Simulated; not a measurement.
# Cu: single-point calculation

The run: single-point calculation of Cu (P6₃/mmc, 2 atoms in the cell). Method and program: DFT, r2SCAN, PAW with the program's default frozen-core files, scalar-relativistic, spin-polarised.

The structure derives from a Materials Project entry. It belongs to a series of runs on one base structure; here: field of 200 T on the spins, PAW files. Figures and captions count atoms from 1; the log counts them from 0 in places.

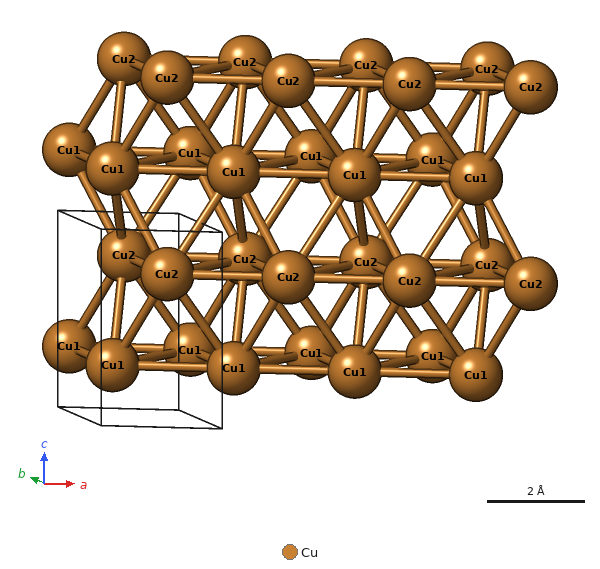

*The input geometry (ball-and-stick view of the cell of the calculation, repeated 4 × 2 × 2, seen slightly off an axis; atoms are numbered from 1 in the order of the input).*

Near neighbours in the crystal (not all of them lie inside the picture): Cu has 12 Cu at 2.52 to 2.53 Å.

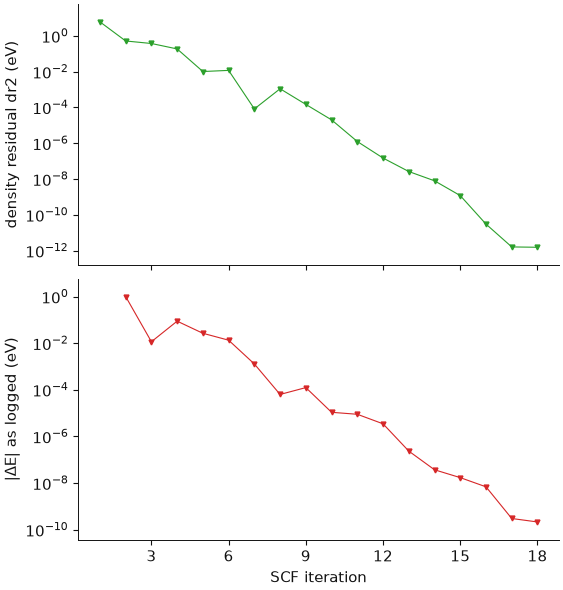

*Convergence of the self-consistent field: density residual dr2 and size of the energy change against the SCF iteration.*

The residual comes down, with one marked jump up, by a factor of about 15, at step 8.

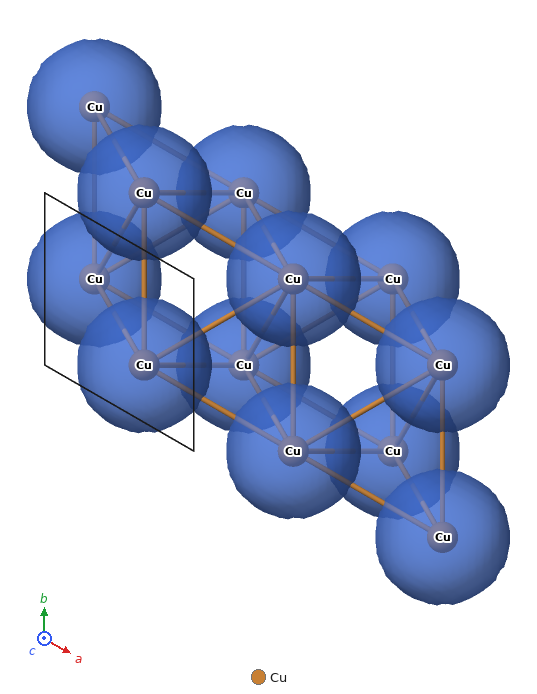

*Isosurface of the valence electron density at 0.4 e/Å³ (blue), seen along the c axis. Sticks mark near contacts. The outline is the cell set on symmetry axes.*

At this value the density breaks into separate islands; it holds about 90 % of the electrons treated as valence (semicore included). It is pinched off along the Cu–Cu (2.52 Å) contacts. On the grid the lowest density along these lines, outside the cores, is 0.28 e/Å³ (Cu–Cu, 2.52 Å). In a PAW calculation such maps are meaningful between the atoms, not at the nuclei.

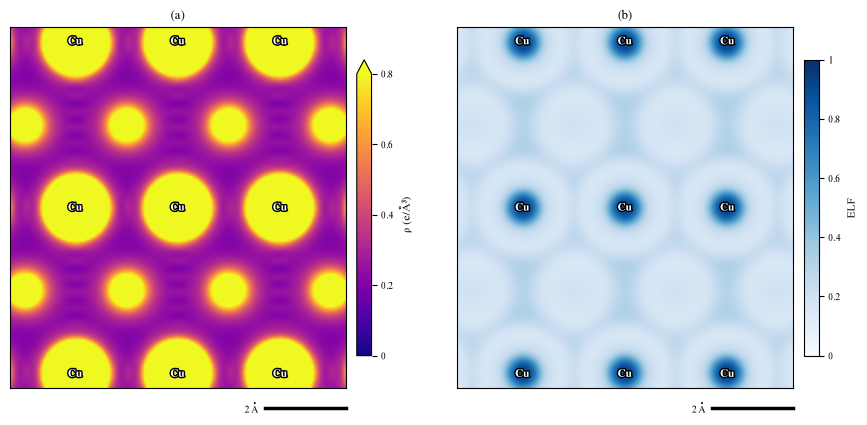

*(a) valence pseudo-density; (b) electron localisation function on the (100) plane of the conventional cell.*

Atoms in the plane: Cu. Cu–Cu (2.53 Å): the density is about 0.3 e/Å³ at the midpoint, with its minimum of 0.27 e/Å³ about 1.1 Å from Cu; the ELF is about 0.20 at the midpoint; no shared electron pair. Away from the nuclei the density in this plane falls to 0.2 e/Å³ at its lowest. The strong features right at Cu lie inside the PAW spheres (semicore, d or f shells) and say nothing about bonding.

The input and output of the run follow.

## Input
```yaml
crystal:
  lattice:
    - [2.5340966698, 0.0, 0.0]
    - [-1.2670483349, 2.1945920917, 0.0]
    - [0.0, 0.0, 4.112571]
  atoms:
    - { symbol: Cu, position: [0.3333333333, 0.6666666667, 0.25], spin: 0.05 }
    - { symbol: Cu, position: [0.6666666667, 0.3333333333, 0.75], spin: 0.05 }
magnetization:
  spin_polarized: true
  magnetic_field: 200
kpoints:
  mp_grid: { grid: [17, 17, 9] }
scf:
  occupations: { method: fermi_dirac, width: 0.1 }
  convergence: { dr2_threshold: 1.0e-10 }
  lower_state_search: "off"
hamiltonian:
  xc: r2scan
  pseudopotentials: { kind: paw }
output:
  forces: true
  stress: true
  eigenvalues: true
  write_density: true
  write_potential: true
  elf: true
  volumetric_format: npy
```

Launch command:
```bash
dft run input.yaml --threads 1 --pin off --max-ram 3072MiB --backend cpu --events-out ev --progress --plain --runs-dir out
```

## Log
```
Engine: dft, aarch64-unknown-linux-gnu
Pseudopotentials: kind: paw
Pseudopotential: Cu, paw, valence charge 19, recommended cutoff 500 eV (meta_gga), Cu.paw
Functional definition: r2SCAN
  parameter k0 = 0.174
  parameter k1 = 0.065
  parameter a1 = 4.9479
  exchange = r2scan_x(k0 = k0, k1 = k1, a1 = a1)
  correlation = r2scan_c
Crystal: 2 atoms, lattice volume = 22.871 Å³
Basis set: ecut = 500 eV, 579 PW (Γ), exchange–correlation on 80×80×120 points (64 copies of the dense FFT grid, shifted against one another)
Bands: 24, of which v1, the nominal top of the filled ones, is band 19 counted from 1 (18 counted from 0)
Symmetry: 24 space group operations
Space group: P63/mmc (ITA 194), of the structure as read, at distance tolerance 2.8e-5 Å
Magnetic group: BNS 194.263 (UNI 1493), of the structure as read, at distance tolerance 2.8e-5 Å
k-points: 165 of 2601
Non-local potential: Cu, projectors of the file, l = 0: 3, l = 1: 2, l = 2: 3, l = 3: 1
PAW form: soft (Blöchl's): semilocal exchange-correlation on the pseudo side does not see the compensation charge
PAW frozen core: Cu, regenerated for the run's functional (the file was generated under x = pbe(κ = 0.804, μ = 0.2195149727645171), c = pbe(β = 0.06672455060314922))
PAW one-centre angular grid: Cu, 590 points (default); XC on 160 Gauss nodes
Initial density: superposition of atomic densities (chi_scale 0.1, normalization cell)
Starting moments: Σ|m| = 0.1 μB on 2 of 2 sites
Magnetic field: 200 T along the axis of the moments, on the spin alone (11.5768 meV per μB along it)
Initial wavefunctions: pseudopotential atomic-orbital guess
Functional: x = r2scan, c = r2scan; τ floored in thin density (d = 2e-4 eV/Å³)
SCF iter   1: F=-13258.847283 eV  HF=-13263.504158 eV  |F-HF|=4.66e0  |Δ(HF+E_count)|=         —  Δρ=1.08e-1 (↑1.08e-1 ↓9.84e-2)  dr2=6.03e0  dr2_τ=2.69e-3  dr2_m=5.28e-3  M=0.024 μB ∫|m|=0.028 μB  β_m=0.30  ethr=3.10e-3  ⟨swp⟩=4.8  Hψ=30094  notcnv=0
preconditioner: auto → none  [metal: Δε(μ)=0.021 eV  Ē_g=12.104 eV  σ=0.100 eV  W_gap=0.05  n_scr=8 (ndim 8)  ℏωp=36.4 eV  f_vac=0.000  D(μ)=0.67/eV (n_scr^D=2)  sad-step TF]
SCF iter   2: F=-13262.368046 eV  HF=-13262.503021 eV  |F-HF|=1.35e-1  |Δ(HF+E_count)|=    1.00e0  Δρ=2.92e-2 (↑2.92e-2 ↓2.23e-2)  dr2=5.15e-1  dr2_τ=1.68e-2  dr2_m=3.86e-3  M=0.019 μB ∫|m|=0.019 μB  β_m=0.30  ethr=3.10e-3  ⟨swp⟩=2.5  Hψ=17174  notcnv=0  defer=89  κ⁻¹=1.0e0(r=1)
SCF iter   3: F=-13262.344473 eV  HF=-13262.514540 eV  |F-HF|=1.70e-1  |Δ(HF+E_count)|=   1.15e-2  Δρ=2.50e-2 (↑2.50e-2 ↓1.95e-2)  dr2=3.72e-1  dr2_τ=1.41e-3  dr2_m=2.19e-3  M=0.016 μB ∫|m|=0.016 μB  β_m=0.30  ethr=1.36e-3  ⟨swp⟩=2.0  Hψ=12413  notcnv=0  defer=99  κ⁻¹=2.0e-3(r=2)
SCF iter   4: F=-13262.414117 eV  HF=-13262.426654 eV  |F-HF|=1.25e-2  |Δ(HF+E_count)|=   8.79e-2  Δρ=2.17e-2 (↑1.68e-2 ↓2.17e-2)  dr2=1.85e-1  dr2_τ=1.34e-4  dr2_m=1.34e-3  M=0.014 μB ∫|m|=0.014 μB  β_m=0.30  ethr=9.78e-4  ⟨swp⟩=2.1  Hψ=14180  notcnv=0  defer=99  κ⁻¹=4.9e-6(r=3)
SCF iter   5: F=-13262.464306 eV  HF=-13262.453202 eV  |F-HF|=1.11e-2  |Δ(HF+E_count)|=   2.65e-2  Δρ=6.55e-3 (↑2.97e-3 ↓6.55e-3)  dr2=1.01e-2  dr2_τ=2.16e-4  dr2_m=7.59e-4  M=0.013 μB ∫|m|=0.013 μB  β_m=0.30  ethr=4.87e-4  ⟨swp⟩=2.1  Hψ=13403  notcnv=0  defer=102  κ⁻¹=2.6e-6(r=4)
SCF iter   6: F=-13262.461466 eV  HF=-13262.466632 eV  |F-HF|=5.17e-3  |Δ(HF+E_count)|=   1.34e-2  Δρ=6.13e-3 (↑3.33e-3 ↓6.13e-3)  dr2=1.17e-2  dr2_τ=2.14e-5  dr2_m=4.48e-4  M=0.012 μB ∫|m|=0.012 μB  β_m=0.50  ethr=2.66e-5  ⟨swp⟩=2.4  Hψ=14416  notcnv=0  defer=102
Mixer restart at iter 6: flushing history
spin-set hold released at iteration 6 (site moments contracting): the magnetisation degrees of freedom join the quasi-Newton model from the next iteration; the mixer history was flushed
SCF iter   7: F=-13262.464642 eV  HF=-13262.465354 eV  |F-HF|=7.12e-4  |Δ(HF+E_count)|=   1.28e-3  Δρ=1.12e-3 (↑5.94e-4 ↓1.12e-3)  dr2=8.21e-5  dr2_τ=2.27e-5  dr2_m=1.39e-4  M=0.011 μB ∫|m|=0.011 μB  β_m=0.68  ethr=2.66e-5  ⟨swp⟩=2.3  Hψ=12192  notcnv=0  defer=102  κ⁻¹=1.0e0(r=1)
SCF iter   8: F=-13262.464998 eV  HF=-13262.465291 eV  |F-HF|=2.93e-4  |Δ(HF+E_count)|=   6.30e-5  Δρ=1.75e-3 (↑1.14e-3 ↓1.75e-3)  dr2=1.10e-3  dr2_τ=1.42e-6  dr2_m=2.12e-5  M=0.011 μB ∫|m|=0.011 μB  β_m=1.20  ethr=2.16e-7  ⟨swp⟩=2.0  Hψ=15482  notcnv=0  defer=102  κ⁻¹=1.0e-2(r=2)
SCF iter   9: F=-13262.465171 eV  HF=-13262.465167 eV  |F-HF|=3.12e-6  |Δ(HF+E_count)|=   1.24e-4  Δρ=5.82e-4 (↑4.84e-4 ↓5.82e-4)  dr2=1.47e-4  dr2_τ=2.30e-7  dr2_m=5.21e-7  M=0.010 μB ∫|m|=0.010 μB  β_m=1.20  ethr=2.16e-7  ⟨swp⟩=2.1  Hψ=13022  notcnv=0  defer=102  κ⁻¹=9.6e-5(r=3)
SCF iter  10: F=-13262.465191 eV  HF=-13262.465178 eV  |F-HF|=1.24e-5  |Δ(HF+E_count)|=   1.08e-5  Δρ=2.34e-4 (↑1.72e-4 ↓2.34e-4)  dr2=2.01e-5  dr2_τ=3.30e-8  dr2_m=2.16e-7  M=0.010 μB ∫|m|=0.010 μB  β_m=1.20  ethr=2.16e-7  ⟨swp⟩=1.1  Hψ=9203  notcnv=0  defer=102  κ⁻¹=2.6e-5(r=4)
SCF iter  11: F=-13262.465191 eV  HF=-13262.465187 eV  |F-HF|=3.66e-6  |Δ(HF+E_count)|=   8.88e-6  Δρ=5.32e-5 (↑5.32e-5 ↓3.38e-5)  dr2=1.24e-6  dr2_τ=1.95e-9  dr2_m=2.93e-8  M=0.010 μB ∫|m|=0.010 μB  β_m=1.20  ethr=5.28e-8  ⟨swp⟩=2.1  Hψ=11904  notcnv=0  defer=102  κ⁻¹=3.1e-6(r=5)
SCF iter  12: F=-13262.465191 eV  HF=-13262.465191 eV  |F-HF|=2.41e-7  |Δ(HF+E_count)|=   3.46e-6  Δρ=1.85e-5 (↑1.85e-5 ↓1.38e-5)  dr2=1.48e-7  dr2_τ=2.71e-10  dr2_m=2.29e-9  M=0.009 μB ∫|m|=0.009 μB  β_m=1.20  ethr=3.27e-9  ⟨swp⟩=2.1  Hψ=13901  notcnv=0  defer=102  κ⁻¹=5.1e-7(r=6)
SCF iter  13: F=-13262.465191 eV  HF=-13262.465191 eV  |F-HF|=5.23e-8  |Δ(HF+E_count)|=   2.34e-7  Δρ=8.55e-6 (↑8.55e-6 ↓5.67e-6)  dr2=2.61e-8  dr2_τ=6.20e-11  dr2_m=4.57e-10  M=0.009 μB ∫|m|=0.009 μB  β_m=1.20  ethr=3.89e-10  ⟨swp⟩=1.9  Hψ=11015  notcnv=0  defer=102  κ⁻¹=9.9e-9(r=7)
SCF iter  14: F=-13262.465191 eV  HF=-13262.465191 eV  |F-HF|=2.13e-8  |Δ(HF+E_count)|=   3.69e-8  Δρ=5.02e-6 (↑5.02e-6 ↓3.04e-6)  dr2=7.91e-9  dr2_τ=1.69e-11  dr2_m=2.14e-10  M=0.009 μB ∫|m|=0.009 μB  β_m=1.20  ethr=6.86e-11  ⟨swp⟩=1.3  Hψ=8870  notcnv=0  defer=102  κ⁻¹=2.1e-9(r=8)
SCF iter  15: F=-13262.465191 eV  HF=-13262.465191 eV  |F-HF|=6.60e-9  |Δ(HF+E_count)|=   1.70e-8  Δρ=2.03e-6 (↑2.03e-6 ↓1.00e-6)  dr2=1.18e-9  dr2_τ=2.61e-12  dr2_m=5.78e-11  M=0.009 μB ∫|m|=0.009 μB  β_m=1.20  ethr=2.08e-11  ⟨swp⟩=2.9  Hψ=13232  notcnv=0  defer=102  κ⁻¹=1.0e-8(r=8)
SCF iter  16: F=-13262.465191 eV  HF=-13262.465191 eV  |F-HF|=4.66e-10  |Δ(HF+E_count)|=   6.85e-9  Δρ=4.04e-7 (↑1.07e-7 ↓4.04e-7)  dr2=3.01e-11  dr2_τ=6.47e-14  dr2_m=4.93e-12  M=0.009 μB ∫|m|=0.009 μB  β_m=1.20  ethr=1.00e-12  ⟨swp⟩=5.3  Hψ=39405  notcnv=0  κ⁻¹=7.2e-10(r=8)
SCF iter  17: F=-13262.465191 eV  HF=-13262.465191 eV  |F-HF|=1.95e-10  |Δ(HF+E_count)|=  3.00e-10  Δρ=1.66e-7 (↑5.64e-8 ↓1.66e-7)  dr2=1.60e-12  dr2_τ=2.05e-14  dr2_m=2.39e-12  M=0.009 μB ∫|m|=0.009 μB  β_m=1.20  ethr=1.00e-12  ⟨swp⟩=4.8  Hψ=29736  notcnv=0  κ⁻¹=1.6e-9(r=8)
SCF iter  18: F=-13262.465191 eV  HF=-13262.465191 eV  |F-HF|=0.00e0  |Δ(HF+E_count)|=  2.13e-10  Δρ=5.76e-8 (↑5.36e-8 ↓5.76e-8)  dr2=1.53e-12  dr2_τ=3.34e-15  dr2_m=6.60e-15  M=0.009 μB ∫|m|=0.009 μB  ethr=1.00e-12  ⟨swp⟩=5.0  Hψ=31231  notcnv=0
SCF 1 converged in 18 iterations: F = -13262.465191 eV  dr2 = 1.53e-12
  greatest PAW one-centre occupation: 1.000 electrons in one spin orbital (limit 2), on the Cu atom at site 1 (counted from 0), in its partial waves of l = 0
this state was not tested for a lower state beside it, because the mixer in use, unlike msr1, does not test its closes by its own steps (another_mixer; see scf.mixing.algorithm and scf.lower_state_search)
SCF converged after 18 iterations
Magnetization: 0.0093 μB (19.0046 up, 18.9954 down)
Absolute magnetization: 0.0093 μB (∫|ρ↑−ρ↓|, with the PAW one-centre terms)
Spin contamination: 0.0000 ħ² per cell (⟨S²⟩ above its minimum at these occupations)
Per-site moments (μB) at R_I (Å): [(0.003274614325461583, 1.0410096605814791), (0.0032746143254618284, 1.0410096605814791)]
Free energy (F): -13262.465191 eV
Harris-Foulkes:  -13262.465191 eV  (|F-HF|=0.00e0)
Internal energy: -13262.443881 eV  (E = F + TS)
E sigma→0 (E₀):  -13262.454536 eV
Entropy (-TS):   -0.021310 eV (-10.655 meV/atom)
Fermi energy:    17.278361 eV
--- Per-component energies (eV) ---
  E_band       = -749.321588
  E_kinetic    = 600.053838
  E_local      = -8003.177825  (includes V_loc(G=0)·N_el)
  E_nonlocal   = 790.653385
  E_hartree    = 3538.485146
  E_xc         = -167.882859
  E_vxc        = -249.774726  (∫ρ·V_xc dr)
  E_paw        = -3356.136256  (= ΣΔE_a)
  E_vpaw       = -982.031246  (= ΣTr[D̂ρ^β])
  E_aug_tail   = 0.000303  (compensation charges beyond the density's cutoff)
  E_vtau       = 17.984646  (kinetic-family band-sum trace: ∫τ·v_τ [+ j·A + Jᵃ·Aᵃ] dr)
  E_zeeman     = -0.000108  (= −μ_B·B·M)
  E_ewald      = -6663.837290
  E_core_change = -0.602216  (= ΣΔE_core)
  E_smearing   = -0.021310  (= −TS)
  E_closure    = 0.000000  (closes the sum)
  Σ components = -13262.465191   (vs F -13262.465191, Δ=0.00e0)
--- Forces (eV/Å), atoms counted from 1 ---
  atom   1  Cu     0.00000000    -0.00000000    -0.00000000
  atom   2  Cu     0.00000000     0.00000000     0.00000000
  max |Σ_I F_I| component: 1.16e-18 eV/Å
--- Stress (GPa, compression-positive) ---
       -0.769968      -0.000000       0.000000
       -0.000000      -0.769968      -0.000000
        0.000000      -0.000000       2.141749
  P = ⅓ Tr σ = 0.2006 GPa (2.006 kbar)
--- Band table (eV; the first three rows and the last of 330) ---
  k-point 0 ↑: bands = ["-99.2732", "-99.2565", "-55.1493", "-55.0476", "-55.0476", "-55.0283", "-55.0283", "-55.0221", "7.2589", "11.8224", "14.0519", "14.0813", "14.0813", "14.3112", "14.3112", "14.5900", "14.5900", "15.4081", "15.4081", "16.1274", "21.4660", "39.5644", "40.1953", "40.1953"]
  k-point 1 ↑: bands = ["-99.2727", "-99.2570", "-55.1455", "-55.0470", "-55.0470", "-55.0289", "-55.0289", "-55.0259", "7.3800", "11.7534", "14.0272", "14.0560", "14.0560", "14.2863", "14.2863", "14.6476", "14.6476", "15.4023", "15.4023", "15.5974", "22.2961", "39.5743", "40.3163", "40.3163"]
  k-point 2 ↑: bands = ["-99.2713", "-99.2585", "-55.1345", "-55.0454", "-55.0454", "-55.0370", "-55.0306", "-55.0306", "7.7392", "11.4785", "13.9591", "14.0133", "14.0133", "14.2213", "14.2213", "14.6642", "14.7832", "14.7832", "15.3786", "15.3786", "24.1930", "38.1184", "39.6745", "40.6721"]
  k-point 164 ↓: bands = ["-99.2266", "-99.2264", "-55.1018", "-55.1008", "-55.0774", "-55.0713", "-55.0235", "-55.0224", "12.9253", "13.0031", "13.2682", "13.2695", "13.7382", "13.7640", "14.6014", "14.7157", "15.4627", "15.4915", "21.1175", "21.1286", "22.9264", "23.5364", "24.9170", "25.4214"]
```

## File rho_z.tsv
```
# z_ang	rho[e/angstrom^3]	rho_spin[e/angstrom^3]
# format = dft-planar-average/11
# lattice	2.534096670	0.000000000	0.000000000
# lattice	-1.267048335	2.194592092	0.000000000
# lattice	0.000000000	0.000000000	4.112571000
# sites	2
# site	29	0.000000000	1.463061394	1.028142750
# site	29	1.267048335	0.731530697	3.084428250
0.000000	2.552041e-1	2.564385e-4
0.137086	2.743522e-1	2.572844e-4
0.274171	3.579104e-1	2.624399e-4
0.411257	5.745185e-1	2.784887e-4
0.548343	1.061556e0	3.229725e-4
0.685428	2.018953e0	4.289169e-4
0.822514	3.430026e0	6.050296e-4
0.959600	4.616127e0	7.621504e-4
1.096686	4.616127e0	7.621504e-4
1.233771	3.430026e0	6.050296e-4
1.370857	2.018953e0	4.289169e-4
1.507943	1.061556e0	3.229725e-4
1.645028	5.745185e-1	2.784887e-4
1.782114	3.579104e-1	2.624399e-4
1.919200	2.743522e-1	2.572844e-4
2.056285	2.552041e-1	2.564385e-4
2.193371	2.743522e-1	2.572844e-4
2.330457	3.579104e-1	2.624399e-4
2.467543	5.745185e-1	2.784887e-4
2.604628	1.061556e0	3.229725e-4
2.741714	2.018953e0	4.289169e-4
2.878800	3.430026e0	6.050296e-4
3.015885	4.616127e0	7.621504e-4
3.152971	4.616127e0	7.621504e-4
3.290057	3.430026e0	6.050296e-4
3.427142	2.018953e0	4.289169e-4
3.564228	1.061556e0	3.229725e-4
3.701314	5.745185e-1	2.784887e-4
3.838400	3.579104e-1	2.624399e-4
3.975485	2.743522e-1	2.572844e-4
```

## File v_z.tsv
```
# z_ang	v_es[eV]	v_tot_up[eV]	v_tot_dn[eV]
# format = dft-planar-average/11
# xc	r2scan
# density_cutoff_ev	2000
# datasets	Cu=:simpson_from_first_knot:soft:shift=0
# lattice	2.534096670	0.000000000	0.000000000
# lattice	-1.267048335	2.194592092	0.000000000
# lattice	0.000000000	0.000000000	4.112571000
# sites	2
# site	29	0.000000000	1.463061394	1.028142750
# site	29	1.267048335	0.731530697	3.084428250
0.000000	1.709262e1	6.442366e0	6.448819e0
0.137086	1.647139e1	5.645203e0	5.653581e0
0.274171	1.438965e1	3.003600e0	3.011398e0
0.411257	1.097684e1	-1.099031e0	-1.092491e0
0.548343	7.042999e0	-5.937228e0	-5.931381e0
0.685428	3.556148e0	-1.046285e1	-1.045786e1
0.822514	1.116210e0	-1.380429e1	-1.379978e1
0.959600	-1.065058e-1	-1.549994e1	-1.549566e1
1.096686	-1.065058e-1	-1.549994e1	-1.549566e1
1.233771	1.116210e0	-1.380429e1	-1.379978e1
1.370857	3.556148e0	-1.046285e1	-1.045786e1
1.507943	7.042999e0	-5.937228e0	-5.931381e0
1.645028	1.097684e1	-1.099031e0	-1.092491e0
1.782114	1.438965e1	3.003600e0	3.011398e0
1.919200	1.647139e1	5.645203e0	5.653581e0
2.056285	1.709262e1	6.442366e0	6.448819e0
2.193371	1.647139e1	5.645203e0	5.653581e0
2.330457	1.438965e1	3.003600e0	3.011398e0
2.467543	1.097684e1	-1.099031e0	-1.092491e0
2.604628	7.042999e0	-5.937228e0	-5.931381e0
2.741714	3.556148e0	-1.046285e1	-1.045786e1
2.878800	1.116210e0	-1.380429e1	-1.379978e1
3.015885	-1.065058e-1	-1.549994e1	-1.549566e1
3.152971	-1.065058e-1	-1.549994e1	-1.549566e1
3.290057	1.116210e0	-1.380429e1	-1.379978e1
3.427142	3.556148e0	-1.046285e1	-1.045786e1
3.564228	7.042999e0	-5.937228e0	-5.931381e0
3.701314	1.097684e1	-1.099031e0	-1.092491e0
3.838400	1.438965e1	3.003600e0	3.011398e0
3.975485	1.647139e1	5.645203e0	5.653581e0
```

## Results in brief

```csv
quantity,value
outcome,converged
space group (tolerance 0.01 Å),P6₃/mmc (194)
electrons treated,38
free energy,−13262.4652 eV
Fermi energy,17.278 eV
net moment of the cell,0.01 μB
integrated absolute moment,0.01 μB
pressure,0.20 GPa
largest force (length of the vector),under 0.001 eV/Å
hardware,"1 thread of Arm Neoverse V1, 24 GiB of memory available, shared host"
wall time,52 s
peak memory,0.52 GiB
```

## Notes

Warnings of the run: the state was not tested for a lower one.
